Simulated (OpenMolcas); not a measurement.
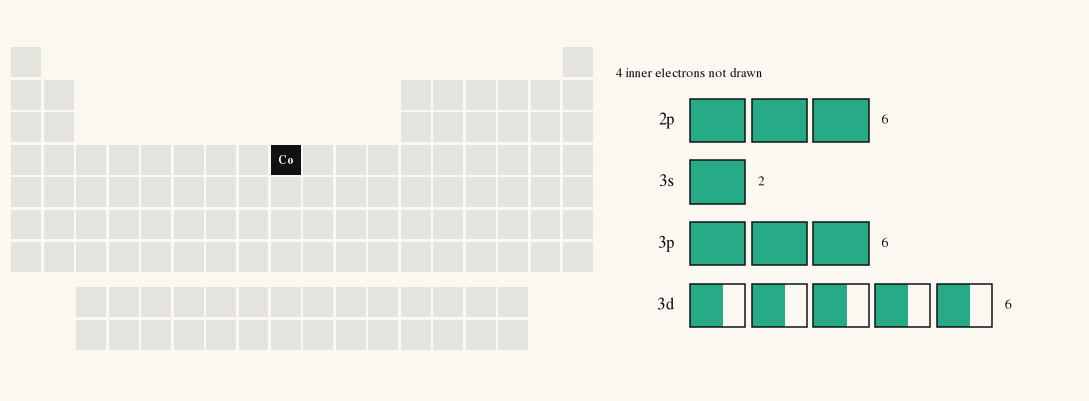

Figure 1. Left, the place of cobalt in the periodic table; right, the outer shells of the leading configuration of the lowest level: a box for each of the 2l + 1 orbitals, shaded by the share of the shell that is filled, with the electron count at the right.

## Multiconfigurational calculation, with input and output: Co³⁺

System: Co³⁺, among 6 point charges of −1 e at 2.26 Å, octahedron (Oh), whose field is part of the energies.
Method: state-averaged SS-CASPT2, IPEA shift 0.25, imaginary shift 0.1 hartree, closed shells 3s 3p correlated, active space 6 electrons in the shell 3d, basis ANO-RCC-VDZP, DKH2 scalar Hamiltonian, spin-orbit coupling by RASSI with atomic mean-field integrals (OpenMolcas).

### Input
```
&GATEWAY
Coord
1

Co 0.0 0.0 0.0
Basis=ANO-RCC-VDZP
Group=XYZ
NoMove
AngMom=0.0 0.0 0.0
AMFI
XField
3 Angstrom 0
2.260000 0.000000 0.000000 -1.000000
0.000000 2.260000 0.000000 -1.000000
0.000000 0.000000 2.260000 -1.000000
&SEWARD
&RASSCF
FileOrb=start.orb
Symmetry=1
Spin=5
nActEl=6 0 0
Inactive=3 6
Ras2=5 0
CIRoot=5 5 1
SDav=5
CIMx=300
Iter=120 100
PrWF=0.3
OrbListing=Nothing
MaxOrb=0
>>> COPY $Project.JobIph JOB001
&RASSCF
FileOrb=start.orb
Symmetry=1
Spin=3
nActEl=6 0 0
Inactive=3 6
Ras2=5 0
CIRoot=45 45 1
SDav=45
CIMx=300
Iter=120 100
PrWF=0.3
OrbListing=Nothing
MaxOrb=0
>>> COPY $Project.JobIph JOB002
&RASSCF
FileOrb=start.orb
Symmetry=1
Spin=1
nActEl=6 0 0
Inactive=3 6
Ras2=5 0
CIRoot=50 50 1
SDav=50
CIMx=300
Iter=120 100
PrWF=0.3
OrbListing=Nothing
MaxOrb=0
>>> COPY $Project.JobIph JOB003
&RASSI
NrOfJobIphs=3 5 45 50
1 2 3 4 5
1 2 3 4 5 6 7 8 9 10 11 12 13 14 15 16 17 18 19 20 21 22 23 24 25 26 27
28 29 30 31 32 33 34 35 36 37 38 39 40 41 42 43 44 45
1 2 3 4 5 6 7 8 9 10 11 12 13 14 15 16 17 18 19 20 21 22 23 24 25 26 27
28 29 30 31 32 33 34 35 36 37 38 39 40 41 42 43 44 45 46 47 48 49 50
IphNames
JOB001
JOB002
JOB003
EJob
SpinOrbit
DIPRint=1.0
SOCoupling=1000.0
Subsets=2
Property=9
'ANGMOM' 1 'ANGMOM' 2 'ANGMOM' 3 'MLTPL  1' 1 'MLTPL  1' 2 'MLTPL  1' 3
'AMFI' 1 'AMFI' 2 'AMFI' 3
SOProperty=3
'ANGMOM' 1 'ANGMOM' 2 'ANGMOM' 3
>>> COPY JOB001 $Project.JobIph
&CASPT2
Multistate=5 1 2 3 4 5
NoMult
Frozen=2 3
IPEA=0.25
Imaginary=0.1
MaxIter=60
WThr=0.0 0.3 0.05
PrWF=0.5
NoMix
>>> COPY JOB002 $Project.JobIph
&CASPT2
Multistate=45 1 2 3 4 5 6 7 8 9 10 11 12 13 14 15 16 17 18 19 20 21 22
23 24 25 26 27 28 29 30 31 32 33 34 35 36 37 38 39 40 41 42 43 44 45
NoMult
Frozen=2 3
IPEA=0.25
Imaginary=0.1
MaxIter=60
WThr=0.0 0.3 0.05
PrWF=0.5
NoMix
>>> COPY JOB003 $Project.JobIph
&CASPT2
Multistate=50 1 2 3 4 5 6 7 8 9 10 11 12 13 14 15 16 17 18 19 20 21 22
23 24 25 26 27 28 29 30 31 32 33 34 35 36 37 38 39 40 41 42 43 44 45 46
47 48 49 50
NoMult
Frozen=2 3
IPEA=0.25
Imaginary=0.1
MaxIter=60
WThr=0.0 0.3 0.05
PrWF=0.5
NoMix
```

The file start.orb holds starting orbitals from an earlier step. A driver script formed the levels outside the program, from RASSI's spin-orbit matrix and the CASPT2 energies (for multi-state variants, the effective Hamiltonian), averaged over the components of each term or state. The log and the time are those of the CASPT2 step.

Command:
```bash
OMP_NUM_THREADS=1 MOLCAS_MEM=1689 MOLCAS_PROJECT=a pymolcas a.inp > a.log  # once for each step of the input, in one work folder
```

### Output (extracts)
```
--- CASPT2 ---
Orbital specifications:
      -----------------------

      Symmetry species                           1   2
                                                ag  au
      Frozen orbitals                            2   3
      Inactive orbitals                          1   3
      Active orbitals                            5   0
      Secondary orbitals                         7  13
      Deleted orbitals                           0   0
      Number of basis functions                 15  19
Type of calculation                        SS-CASPT2
      Fock operator                              state-specific
      IPEA shift                                 0.25
      Real shift                                 0.00
      Imaginary shift                            0.10
      The input orbitals will be transformed to quasi-canonical
Reference energy:       -1394.0615581576
      E2 (Non-variational):      -0.3070546945
      Shift correction:          -0.0000778963
      E2 (Variational):          -0.3071325908
      Total energy:           -1394.3686907484
      Residual norm:              0.0000009178
      Reference weight:           0.95765
      Contributions to the CASPT2 correlation energy
      Active & Virtual Only:         -0.0923637483
      One Inactive Excited:          -0.1489983582
      Two Inactive Excited:          -0.0656925880
Reference energy:       -1394.0615581576
      E2 (Non-variational):      -0.3070546020
      Shift correction:          -0.0000778970
      E2 (Variational):          -0.3071324990
      Total energy:           -1394.3686906567
      Residual norm:              0.0000009180
      Reference weight:           0.95765
      Contributions to the CASPT2 correlation energy
      Active & Virtual Only:         -0.0923637157
      One Inactive Excited:          -0.1489983027
      Two Inactive Excited:          -0.0656925836
::    CASPT2 Root  1     Total energy:  -1394.36869075
::    CASPT2 Root  2     Total energy:  -1394.36869066
::    CASPT2 Root  3     Total energy:  -1394.36869065
::    CASPT2 Root  4     Total energy:  -1394.36290168
::    CASPT2 Root  5     Total energy:  -1394.36289991
--- CASPT2 ---
Orbital specifications:
      -----------------------

      Symmetry species                           1   2
                                                ag  au
      Frozen orbitals                            2   3
      Inactive orbitals                          1   3
      Active orbitals                            5   0
      Secondary orbitals                         7  13
      Deleted orbitals                           0   0
      Number of basis functions                 15  19
Type of calculation                        SS-CASPT2
      Fock operator                              state-specific
      IPEA shift                                 0.25
      Real shift                                 0.00
      Imaginary shift                            0.10
      The input orbitals will be transformed to quasi-canonical
Reference energy:       -1393.9459439749
      E2 (Non-variational):      -0.3115411765
      Shift correction:          -0.0000780385
      E2 (Variational):          -0.3116192150
      Total energy:           -1394.2575631899
      Residual norm:              0.0000002872
      Reference weight:           0.95704
      Contributions to the CASPT2 correlation energy
      Active & Virtual Only:         -0.0917403032
      One Inactive Excited:          -0.1595372575
      Two Inactive Excited:          -0.0602636158
Reference energy:       -1393.9459439749
      E2 (Non-variational):      -0.3115478543
      Shift correction:          -0.0000780382
      E2 (Variational):          -0.3116258926
      Total energy:           -1394.2575698675
      Residual norm:              0.0000002868
      Reference weight:           0.95704
      Contributions to the CASPT2 correlation energy
      Active & Virtual Only:         -0.0917390491
      One Inactive Excited:          -0.1595455024
      Two Inactive Excited:          -0.0602633028
::    CASPT2 Root  1     Total energy:  -1394.25756319
::    CASPT2 Root  2     Total energy:  -1394.25756987
::    CASPT2 Root  3     Total energy:  -1394.25754513
::    CASPT2 Root  4     Total energy:  -1394.25656740
::    CASPT2 Root  5     Total energy:  -1394.25629692
::    CASPT2 Root  6     Total energy:  -1394.25629567
::    CASPT2 Root  7     Total energy:  -1394.25442823
::    CASPT2 Root  8     Total energy:  -1394.25441696
::    CASPT2 Root  9     Total energy:  -1394.25442664
::    CASPT2 Root 10     Total energy:  -1394.25343781
::    CASPT2 Root 11     Total energy:  -1394.25315360
::    CASPT2 Root 12     Total energy:  -1394.25983115
::    CASPT2 Root 13     Total energy:  -1394.25982508
::    CASPT2 Root 14     Total energy:  -1394.25979833
::    CASPT2 Root 15     Total energy:  -1394.24803352
::    CASPT2 Root 16     Total energy:  -1394.24803432
::    CASPT2 Root 17     Total energy:  -1394.24800672
::    CASPT2 Root 18     Total energy:  -1394.24837969
::    CASPT2 Root 19     Total energy:  -1394.24837090
::    CASPT2 Root 20     Total energy:  -1394.24836214
::    CASPT2 Root 21     Total energy:  -1394.24676184
::    CASPT2 Root 22     Total energy:  -1394.23225233
::    CASPT2 Root 23     Total energy:  -1394.23227270
::    CASPT2 Root 24     Total energy:  -1394.23227572
::    CASPT2 Root 25     Total energy:  -1394.22881864
::    CASPT2 Root 26     Total energy:  -1394.22887854
::    CASPT2 Root 27     Total energy:  -1394.22778093
::    CASPT2 Root 28     Total energy:  -1394.22776446
::    CASPT2 Root 29     Total energy:  -1394.22777769
::    CASPT2 Root 30     Total energy:  -1394.22659073
--- CASPT2 ---
Orbital specifications:
      -----------------------

      Symmetry species                           1   2
                                                ag  au
      Frozen orbitals                            2   3
      Inactive orbitals                          1   3
      Active orbitals                            5   0
      Secondary orbitals                         7  13
      Deleted orbitals                           0   0
      Number of basis functions                 15  19
Type of calculation                        SS-CASPT2
      Fock operator                              state-specific
      IPEA shift                                 0.25
      Real shift                                 0.00
      Imaginary shift                            0.10
      The input orbitals will be transformed to quasi-canonical
Reference energy:       -1393.8902367582
      E2 (Non-variational):      -0.3089997744
      Shift correction:          -0.0000736755
      E2 (Variational):          -0.3090734499
      Total energy:           -1394.1993102082
      Residual norm:              0.0000001648
      Reference weight:           0.95829
      Contributions to the CASPT2 correlation energy
      Active & Virtual Only:         -0.0900171150
      One Inactive Excited:          -0.1600056497
      Two Inactive Excited:          -0.0589770097
Reference energy:       -1393.8886158498
      E2 (Non-variational):      -0.3109182448
      Shift correction:          -0.0000760598
      E2 (Variational):          -0.3109943046
      Total energy:           -1394.1996101544
      Residual norm:              0.0000002477
      Reference weight:           0.95757
      Contributions to the CASPT2 correlation energy
      Active & Virtual Only:         -0.0904233993
      One Inactive Excited:          -0.1624404284
      Two Inactive Excited:          -0.0580544172
::    CASPT2 Root  1     Total energy:  -1394.19931021
::    CASPT2 Root  2     Total energy:  -1394.19961015
::    CASPT2 Root  3     Total energy:  -1394.20011280
::    CASPT2 Root  4     Total energy:  -1394.20014552
::    CASPT2 Root  5     Total energy:  -1394.19958385
::    CASPT2 Root  6     Total energy:  -1394.19961990
::    CASPT2 Root  7     Total energy:  -1394.19953808
::    CASPT2 Root  8     Total energy:  -1394.19705890
::    CASPT2 Root  9     Total energy:  -1394.19614888
::    CASPT2 Root 10     Total energy:  -1394.19612380
::    CASPT2 Root 11     Total energy:  -1394.19516197
::    CASPT2 Root 12     Total energy:  -1394.19516881
::    CASPT2 Root 13     Total energy:  -1394.19512655
::    CASPT2 Root 14     Total energy:  -1394.19904138
::    CASPT2 Root 15     Total energy:  -1394.19732712
::    CASPT2 Root 16     Total energy:  -1394.19761254
::    CASPT2 Root 17     Total energy:  -1394.19749975
::    CASPT2 Root 18     Total energy:  -1394.19605069
::    CASPT2 Root 19     Total energy:  -1394.19617874
::    CASPT2 Root 20     Total energy:  -1394.19028691
::    CASPT2 Root 21     Total energy:  -1394.19027324
::    CASPT2 Root 22     Total energy:  -1394.19010401
::    CASPT2 Root 23     Total energy:  -1394.17466092
::    CASPT2 Root 24     Total energy:  -1394.17108607
::    CASPT2 Root 25     Total energy:  -1394.17108767
::    CASPT2 Root 26     Total energy:  -1394.17101150
::    CASPT2 Root 27     Total energy:  -1394.16534016
::    CASPT2 Root 28     Total energy:  -1394.16532586
::    CASPT2 Root 29     Total energy:  -1394.12932562
::    CASPT2 Root 30     Total energy:  -1394.12784286
```

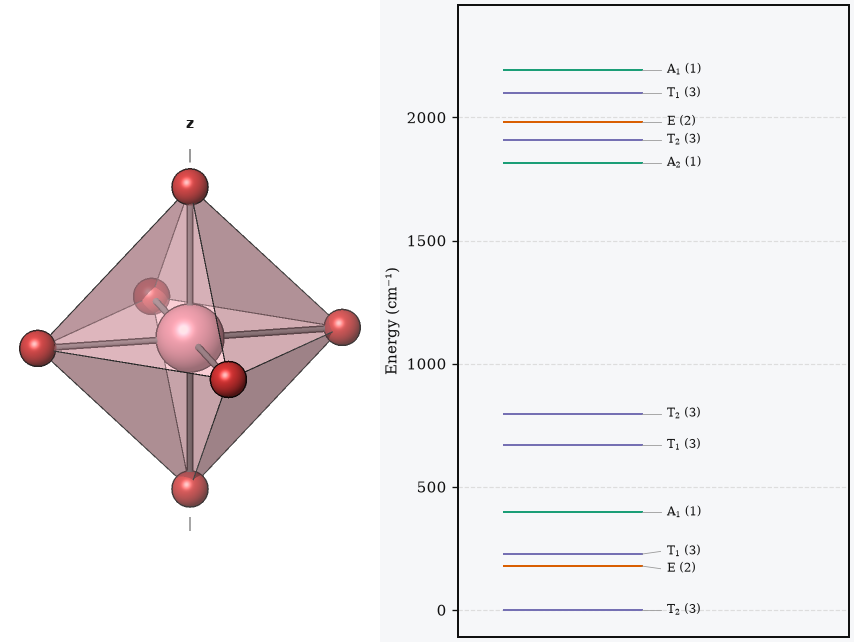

Figure 2. Co³⁺ (3d⁶) among 6 point charges of −1 e at 2.26 Å, arranged as: octahedron (Oh), with its levels. Labels give the representation in O, Td, D4 or D3 as the site allows (double group for half-integer spin) where it could be assigned and, in brackets, the degeneracy; spin-free states, where drawn, share the zero of the spin-orbit levels. The ground level is T₂, 3-fold degenerate, 100 % from states of spin multiplicity 5. The next level lies at 178 cm⁻¹ (E).

### Results in brief

| quantity | value |
| --- | --- |
| outcome | converged |
| energy of the lowest spin-free term | −1394.36869 hartree |
| energy of the lowest spin-orbit level | −1394.37132 hartree |
| CASPT2 correlation energy | −0.3071 hartree |
| largest spread among components of a term | 142.0 cm⁻¹ |
| lowest reference weight | 0.947 |
| hardware | 1 thread of Arm Neoverse V1, 24 GiB of memory available, shared host |
| wall time | 6.2 s |

### Remarks

The components of ¹T2, which symmetry makes degenerate, are split by 142 cm⁻¹ in CASPT2, and those of 7 more by over 50 cm⁻¹. This is an artefact; the levels of such states rest on averages and are uncertain by about as much. To bear in mind: point charges lack covalency, field too small at true ligand charges; small active space favours high spin, ground spin may be wrong.
